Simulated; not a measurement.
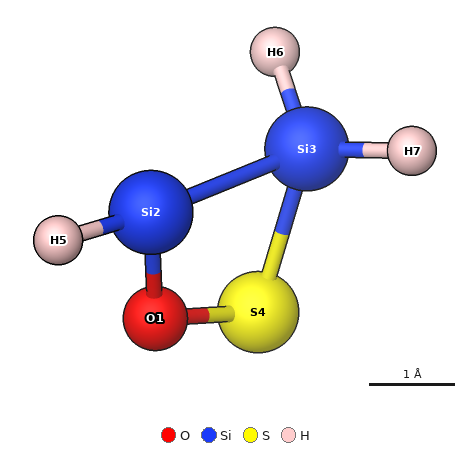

The input geometry (ball-and-stick view, seen at a tilt; atoms are numbered from 1 in the order of the input). Bond lengths as drawn: H–Si 1.46 Å, O–S 1.72 Å, O–Si 1.61 Å, Si–Si 2.42 Å and S–Si 2.20 Å.

## Run report: Si₂H₃SO (charge +1), geometry relaxation

System: Si₂H₃SO, charge +1, SMILES O1[SiH+][SiH2]S1.
Method: RKS PBE0-D4/def2-TZVP.

Figures and captions count atoms from 1; the log counts them from 0 in places.

### The input
```yaml
crystal:
  periodic: [false, false, false]
  atoms:
    - {symbol: O, position_ang: [-1.489360, -0.403160, -0.507890]}
    - {symbol: Si, position_ang: [-0.614750, 0.937420, -0.705720]}
    - {symbol: Si, position_ang: [1.002650, -0.296040, 0.597870]}
    - {symbol: S, position_ang: [-0.728370, -1.641090, 0.404570]}
    - {symbol: H, position_ang: [-1.492160, 1.788480, -1.496280]}
    - {symbol: H, position_ang: [2.155280, -0.676010, -0.220710]}
    - {symbol: H, position_ang: [1.166710, 0.290410, 1.928150]}
basis:
  gaussian: {orbitals: def2-TZVP}
total_charge: 1
hamiltonian: {xc: pbe0, dispersion: d4}
relax: {f_tol: 0.005, max_steps: 200}
```

Run as:
```bash
dft run in.yaml --threads 2 --pin off --events-out ev --progress --plain --max-ram 4352MiB
```

### Output
```
Functional definition: PBE0
  name "PBE0"
  cite "Adamo & Barone, J. Chem. Phys. 110, 6158 (1999) doi:10.1063/1.478522"
  cite "Perdew, Burke & Ernzerhof, Phys. Rev. Lett. 77, 3865 (1996) doi:10.1103/PhysRevLett.77.3865"
  parent pbe
  parameter a = 0.25
  parameter kappa = 0.804
  parameter beta = 0.06672455060314922
  exchange = (1 - a)*pbe_x(kappa = kappa, mu = beta*pi^2/3) + a*exact_x
  correlation = pbe_c(beta = beta)
1090 factors; their error is unknown
mean field evaluation 1: about -28654.8858 eV, gradient 8.2e1 eV
mean field evaluation 2: about -28512.7353 eV, gradient 2.0e2 eV
mean field evaluation 4: about -28666.4614 eV, gradient 1.4e1 eV
mean field evaluation 8: about -28667.0277 eV, gradient 9.7e-2 eV
mean field evaluation 16: about -28667.1207 eV, gradient 7.1e-5 eV
mean field -28667.12070642 eV, -1053.4972546885 hartree, gradient 1.7e-5 eV, S^2 0.000000; 0 other end points of the search recorded, 0 dependent functions left out
the calculation of the forces begins
reference -28667.12073853 eV, -1053.4972558687 hartree; 27, 27 occupied and 133, 133 virtual orbitals, 1090 factors
relax step   1: F+E_penalty+E_count = -28667.28627738 eV  Δ(F+E_penalty+E_count) = +0.000e0 eV  max|allowed force component| = 1.121e0 eV/Å  Δτ_max = 0.0000 Å  (30 SCF iters, accepted)
these checks for a lower state are left out or cut short: starts, cluster_reference, orbital_swaps, neighbouring_geometries, increment
1090 factors; their error is unknown
mean field -28667.28448359 eV, -1053.5032733886 hartree, gradient 9.3e-6 eV, S^2 0.000000; 0 other end points of the search recorded, 0 dependent functions left out
the calculation of the forces begins
reference -28667.28451583 eV, -1053.5032745733 hartree; 27, 27 occupied and 133, 133 virtual orbitals, 1090 factors
relax step   2: F+E_penalty+E_count = -28667.44847393 eV  Δ(F+E_penalty+E_count) = -1.622e-1 eV  max|allowed force component| = 4.106e-1 eV/Å  Δτ_max = 0.1015 Å  (32 SCF iters, accepted)
these checks for a lower state are left out or cut short: starts, cluster_reference, orbital_swaps, neighbouring_geometries, increment
1090 factors; their error is unknown
mean field evaluation 32: about -28667.3278 eV, gradient 1.1e-5 eV
mean field -28667.32784160 eV, -1053.5048667663 hartree, gradient 1.1e-5 eV, S^2 0.000000; 0 other end points of the search recorded, 0 dependent functions left out
the calculation of the forces begins
reference -28667.32787394 eV, -1053.5048679545 hartree; 27, 27 occupied and 133, 133 virtual orbitals, 1090 factors
relax step   3: F+E_penalty+E_count = -28667.49031679 eV  Δ(F+E_penalty+E_count) = -4.184e-2 eV  max|allowed force component| = 2.941e-1 eV/Å  Δτ_max = 0.1370 Å  (33 SCF iters, accepted)
these checks for a lower state are left out or cut short: starts, cluster_reference, orbital_swaps, neighbouring_geometries, increment
1090 factors; their error is unknown
mean field -28667.33350707 eV, -1053.5050749682 hartree, gradient 1.5e-5 eV, S^2 0.000000; 0 other end points of the search recorded, 0 dependent functions left out
the calculation of the forces begins
reference -28667.33353940 eV, -1053.5050761565 hartree; 27, 27 occupied and 133, 133 virtual orbitals, 1090 factors
relax step   4: F+E_penalty+E_count = -28667.49588862 eV  Δ(F+E_penalty+E_count) = -5.572e-3 eV  max|allowed force component| = 2.236e-1 eV/Å  Δτ_max = 0.0211 Å  (31 SCF iters, accepted)
these checks for a lower state are left out or cut short: starts, cluster_reference, orbital_swaps, neighbouring_geometries, increment
1090 factors; their error is unknown
mean field -28667.33522806 eV, -1053.5051382133 hartree, gradient 1.8e-5 eV, S^2 0.000000; 0 other end points of the search recorded, 0 dependent functions left out
the calculation of the forces begins
reference -28667.33526043 eV, -1053.5051394031 hartree; 27, 27 occupied and 133, 133 virtual orbitals, 1090 factors
relax step   5: F+E_penalty+E_count = -28667.49778379 eV  Δ(F+E_penalty+E_count) = -1.895e-3 eV  max|allowed force component| = 1.257e-1 eV/Å  Δτ_max = 0.0235 Å  (31 SCF iters, accepted)
these checks for a lower state are left out or cut short: starts, cluster_reference, orbital_swaps, neighbouring_geometries, increment
1090 factors; their error is unknown
mean field -28667.33560564 eV, -1053.5051520892 hartree, gradient 1.5e-5 eV, S^2 0.000000; 0 other end points of the search recorded, 0 dependent functions left out
the calculation of the forces begins
reference -28667.33563801 eV, -1053.5051532789 hartree; 27, 27 occupied and 133, 133 virtual orbitals, 1090 factors
relax step   6: F+E_penalty+E_count = -28667.49803311 eV  Δ(F+E_penalty+E_count) = -2.493e-4 eV  max|allowed force component| = 1.087e-1 eV/Å  Δτ_max = 0.0057 Å  (32 SCF iters, accepted)
these checks for a lower state are left out or cut short: starts, cluster_reference, orbital_swaps, neighbouring_geometries, increment
1090 factors; their error is unknown
mean field -28667.33601711 eV, -1053.5051672104 hartree, gradient 1.5e-5 eV, S^2 0.000000; 0 other end points of the search recorded, 0 dependent functions left out
the calculation of the forces begins
reference -28667.33604948 eV, -1053.5051684002 hartree; 27, 27 occupied and 133, 133 virtual orbitals, 1090 factors
relax step   7: F+E_penalty+E_count = -28667.49854672 eV  Δ(F+E_penalty+E_count) = -5.136e-4 eV  max|allowed force component| = 2.303e-2 eV/Å  Δτ_max = 0.0173 Å  (30 SCF iters, accepted)
these checks for a lower state are left out or cut short: starts, cluster_reference, orbital_swaps, neighbouring_geometries, increment
1090 factors; their error is unknown
mean field evaluation 64: about -28667.3362 eV, gradient 2.1e-5 eV
mean field -28667.33617273 eV, -1053.5051729295 hartree, gradient 1.5e-5 eV, S^2 0.000000; 0 other end points of the search recorded, 0 dependent functions left out
the calculation of the forces begins
reference -28667.33620510 eV, -1053.5051741191 hartree; 27, 27 occupied and 133, 133 virtual orbitals, 1090 factors
relax step   8: F+E_penalty+E_count = -28667.49860599 eV  Δ(F+E_penalty+E_count) = -5.927e-5 eV  max|allowed force component| = 1.084e-2 eV/Å  Δτ_max = 0.0047 Å  (32 SCF iters, accepted)
these checks for a lower state are left out or cut short: starts, cluster_reference, orbital_swaps, neighbouring_geometries, increment
1090 factors; their error is unknown
mean field -28667.33615037 eV, -1053.5051721078 hartree, gradient 7.5e-6 eV, S^2 0.000000; 0 other end points of the search recorded, 0 dependent functions left out
the calculation of the forces begins
reference -28667.33618274 eV, -1053.5051732973 hartree; 27, 27 occupied and 133, 133 virtual orbitals, 1090 factors
relax step   9: F+E_penalty+E_count = -28667.49861889 eV  Δ(F+E_penalty+E_count) = -1.290e-5 eV  max|allowed force component| = 3.773e-3 eV/Å  Δτ_max = 0.0018 Å  (24 SCF iters, accepted)
```

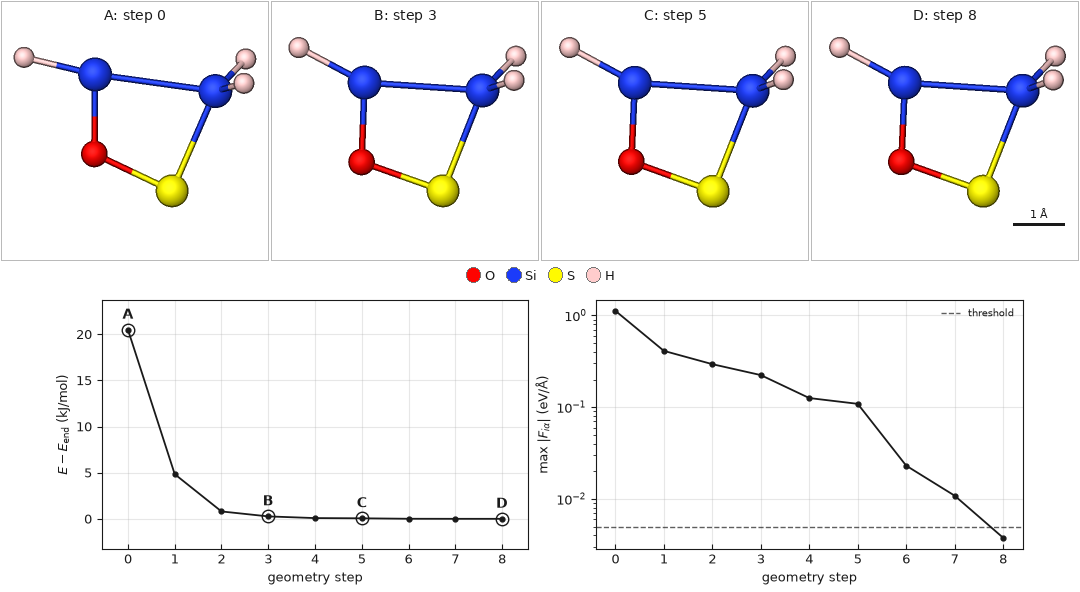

Frames of the relaxation (ball-and-stick view, seen at a tilt) above the curves, on which the letters mark them (the first geometry is step 0 here and step 1 in the log).

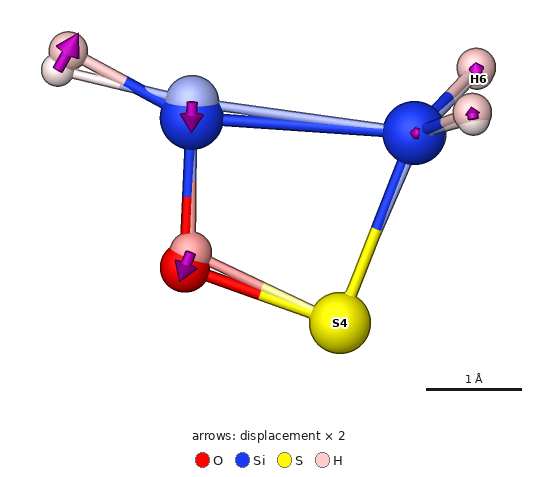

Start (faint) and end (solid) with the displacements as pink arrows, magnified 2 times (ball-and-stick view, seen at a tilt). The two geometries are laid on each other by the best rigid fit. The atom that moves furthest after the best rigid fit is H5 (0.23 Å). By element the largest moves are H 0.23 Å, O 0.17 Å, Si 0.17 Å, S 0.02 Å. Among the contacts that change: Si2–Si3 2.416 → 2.349 Å, Si2–H5 1.456 → 1.482 Å, O1–S4 1.716 → 1.735 Å, Si3–S4 2.201 → 2.184 Å. Among the angles that change: Si3–Si2–H5 174.3° → 155.1°, O1–Si2–H5 103.0° → 116.2°, Si2–O1–S4 115.1° → 107.3°. After 8 geometry steps the energy has fallen by 20.5 kJ/mol. The largest force component goes from 1.1 to 0.0038 eV/Å. (Atoms are counted from 1 in the order of the input.)

```
1090 factors; their error is unknown
mean field -28667.33615037 eV, -1053.5051721078 hartree, gradient 7.9e-6 eV, S^2 0.000000; 1 other end points of the search recorded, 0 dependent functions left out
the calculation of the forces begins
reference -28667.33618274 eV, -1053.5051732973 hartree; 27, 27 occupied and 133, 133 virtual orbitals, 1090 factors
Total energy: -28667.49865126 eV, -1053.5111439055 hartree
Atom 0 at    -1.620812    -0.511335    -0.517425 Å, force     0.000175    -0.000486     0.000164 eV/Å
Atom 1 at    -0.707269     0.798427    -0.686777 Å, force    -0.001390     0.000615    -0.000656 eV/Å
Atom 2 at     0.966777    -0.269900     0.567771 Å, force     0.003773     0.001825     0.000737 eV/Å
Atom 3 at    -0.713578    -1.656703     0.417394 Å, force    -0.002310    -0.002001    -0.000033 eV/Å
Atom 4 at    -1.300541     1.912848    -1.462488 Å, force     0.000459     0.000350    -0.000199 eV/Å
Atom 5 at     2.174148    -0.611877    -0.211952 Å, force    -0.000508     0.000005    -0.000075 eV/Å
Atom 6 at     1.201275     0.338549     1.893466 Å, force    -0.000198    -0.000307     0.000062 eV/Å
Dipole moment:     0.440845     0.804223    -0.159384 e Å
```

### Trajectory as extended XYZ (Å, eV, eV/Å), 9 frames, from step=1 to step=9
```
7
Properties=species:S:1:pos:R:3:forces:R:3 step=1 energy=-28667.28628
O    -1.4894   -0.4032   -0.5079   -0.3654  -0.3667  -0.0032
Si   -0.6148    0.9374   -0.7057   -0.0574  -1.1213   0.4798
Si    1.0027   -0.2960    0.5979   -0.5830  -0.0798  -0.2505
S    -0.7284   -1.6411    0.4046    0.3415   0.6847  -0.1505
H    -1.4922    1.7885   -1.4963    0.0998   0.7437  -0.2898
H     2.1553   -0.6760   -0.2207    0.3239   0.0256   0.0085
H     1.1667    0.2904    1.9282    0.2407   0.1138   0.2057
7
Properties=species:S:1:pos:R:3:forces:R:3 step=2 energy=-28667.44847
O    -1.5732   -0.4593   -0.5195   -0.1138   0.0309  -0.0678
Si   -0.6753    0.8666   -0.7021   -0.1485  -0.4106   0.1182
Si    0.9890   -0.2950    0.5906   -0.2873   0.1009  -0.1874
S    -0.7359   -1.6381    0.3992    0.2685   0.1340   0.0651
H    -1.4302    1.8665   -1.5034    0.2658   0.1318   0.0637
H     2.1963   -0.6422   -0.1824    0.0245  -0.0116  -0.0346
H     1.2294    0.3016    1.9177   -0.0093   0.0245   0.0427
7
Properties=species:S:1:pos:R:3:forces:R:3 step=3 energy=-28667.49032
O    -1.6135   -0.5187   -0.5141   -0.0957   0.2828  -0.1656
Si   -0.7020    0.7975   -0.6814   -0.2086   0.2264  -0.2124
Si    0.9694   -0.2813    0.5746    0.0184   0.0673  -0.0123
S    -0.7208   -1.6544    0.4142    0.1677  -0.2271   0.1777
H    -1.3099    1.9241   -1.4725    0.1565  -0.2941   0.2083
H     2.1760   -0.6107   -0.2178   -0.0416  -0.0040   0.0491
H     1.2009    0.3436    1.8969    0.0033  -0.0514  -0.0450
7
Properties=species:S:1:pos:R:3:forces:R:3 step=4 energy=-28667.49589
O    -1.6209   -0.5116   -0.5087   -0.0427   0.2236  -0.1411
Si   -0.7091    0.8006   -0.6948   -0.0941   0.0123  -0.0057
Si    0.9664   -0.2639    0.5654    0.0638  -0.0552   0.0349
S    -0.7132   -1.6500    0.4124    0.0921  -0.1554   0.1185
H    -1.3131    1.9152   -1.4721    0.0406  -0.0747   0.0438
H     2.1804   -0.6149   -0.2022   -0.0281   0.0190  -0.0170
H     1.2095    0.3246    1.9001   -0.0315   0.0304  -0.0334
7
Properties=species:S:1:pos:R:3:forces:R:3 step=5 energy=-28667.49778
O    -1.6140   -0.5175   -0.5304    0.0027   0.0693   0.0104
Si   -0.7116    0.8045   -0.6803    0.0254  -0.1257  -0.0056
Si    0.9657   -0.2710    0.5680   -0.0031   0.0292   0.0337
S    -0.7172   -1.6550    0.4216    0.0161  -0.0031  -0.0091
H    -1.3034    1.9134   -1.4603   -0.0238   0.0389  -0.0153
H     2.1738   -0.6166   -0.2094   -0.0120   0.0065  -0.0161
H     1.2067    0.3421    1.8907   -0.0053  -0.0151   0.0019
7
Properties=species:S:1:pos:R:3:forces:R:3 step=6 energy=-28667.49803
O    -1.6145   -0.5149   -0.5287   -0.0960  -0.0602   0.0087
Si   -0.7111    0.7999   -0.6836    0.1087   0.0416  -0.0069
Si    0.9659   -0.2703    0.5686    0.0003   0.0237   0.0153
S    -0.7182   -1.6540    0.4206    0.0301  -0.0247   0.0109
H    -1.3027    1.9126   -1.4586   -0.0199   0.0315  -0.0192
H     2.1736   -0.6149   -0.2104   -0.0148   0.0018  -0.0069
H     1.2070    0.3417    1.8920   -0.0084  -0.0136  -0.0019
7
Properties=species:S:1:pos:R:3:forces:R:3 step=7 energy=-28667.49855
O    -1.6222   -0.5101   -0.5140    0.0141  -0.0035  -0.0004
Si   -0.7062    0.7979   -0.6879   -0.0051  -0.0230   0.0216
Si    0.9666   -0.2715    0.5681    0.0009   0.0115  -0.0076
S    -0.7136   -1.6588    0.4169   -0.0063   0.0220  -0.0094
H    -1.2984    1.9127   -1.4631   -0.0045   0.0049  -0.0063
H     2.1741   -0.6090   -0.2136    0.0005  -0.0068   0.0062
H     1.1996    0.3388    1.8936    0.0005  -0.0050  -0.0040
7
Properties=species:S:1:pos:R:3:forces:R:3 step=8 energy=-28667.49861
O    -1.6219   -0.5110   -0.5175    0.0108   0.0013   0.0050
Si   -0.7075    0.7983   -0.6864   -0.0027  -0.0004  -0.0049
Si    0.9675   -0.2700    0.5676   -0.0052   0.0011  -0.0019
S    -0.7136   -1.6564    0.4165   -0.0015  -0.0043   0.0017
H    -1.3011    1.9125   -1.4622    0.0014   0.0024   0.0004
H     2.1754   -0.6127   -0.2110   -0.0023   0.0010  -0.0009
H     1.2012    0.3392    1.8931   -0.0005  -0.0010   0.0005
7
Properties=species:S:1:pos:R:3:forces:R:3 step=9 energy=-28667.49862
O    -1.6208   -0.5113   -0.5174    0.0002  -0.0005   0.0002
Si   -0.7073    0.7984   -0.6868   -0.0014   0.0006  -0.0007
Si    0.9668   -0.2699    0.5678    0.0038   0.0018   0.0007
S    -0.7136   -1.6567    0.4174   -0.0023  -0.0020   0.0000
H    -1.3005    1.9128   -1.4625    0.0005   0.0003  -0.0002
H     2.1741   -0.6119   -0.2120   -0.0005   0.0000  -0.0001
H     1.2013    0.3385    1.8935   -0.0002  -0.0003   0.0001
```

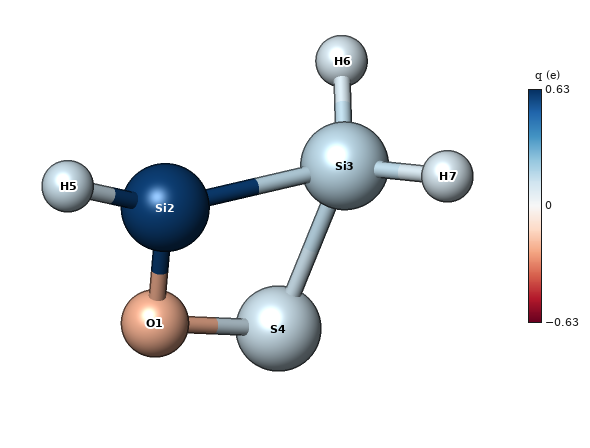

Mulliken charges, as the colour of each atom (ball-and-stick view, seen at a tilt; atoms are numbered from 1 in the order of the input). By element: O −0.22, Si +0.16 to +0.60, S +0.13 and H +0.10 to +0.13 e.

### Key numbers

- outcome: converged
- total energy: −28667.4987 eV
- mean-field energy: −28667.3362 eV
- dispersion energy: −0.1625 eV
- SCF solution under orbital rotations: stable
- largest force (length of the vector) at the end: 0.004 eV/Å
- hardware: 2 threads of Arm Neoverse V2, 23 GiB of memory available, shared host
- wall time: 28 s (CPU time 54 s)
- peak memory: 0.37 GiB
